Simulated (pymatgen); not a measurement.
# GaAs seen with X-rays and with neutrons

GaAs in the hexagonal space group P6₃mc, a = 3.994 Å and c = 6.586 Å (computed by DFT). The two patterns below are simulations from the same structure, for X-rays of 1.2729 Å and neutrons of 1.494 Å (without magnetic scattering). The axis d doesn’t depend on the wavelength, so lines of the same planes stand at the same place.

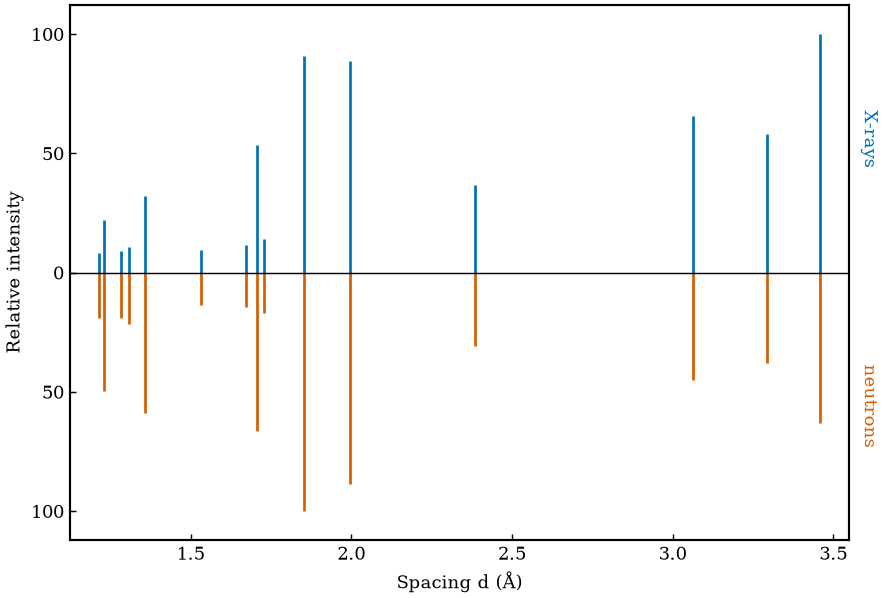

In the range that both cover, (100) (d = 3.459 Å) is the strongest line with X-rays and (103) (d = 1.853 Å) with neutrons. (105) goes from 22 % with X-rays to 50 % with neutrons. (100) goes from 100 % with X-rays to 63 % with neutrons. X-rays scatter from electrons, so As with 33 of them outweighs Ga with 31, and the atoms' scattering falls off towards small d. Neutrons scatter from nuclei, without such a fall-off, and with scattering lengths that have nothing to do with the number of electrons: 6.6 fm for As and 7.3 fm for Ga. Both patterns are scaled to their strongest line in the range shown; lines under about 0.5 % are missing.

Run times and hardware (pymatgen, GaAs), all on 1 thread of Intel Xeon 6975P-C (Granite Rapids), shared host:

| run | wall time |
| --- | --- |
| X-ray powder pattern | 1.2 s |
| neutron powder pattern | 1.2 s |
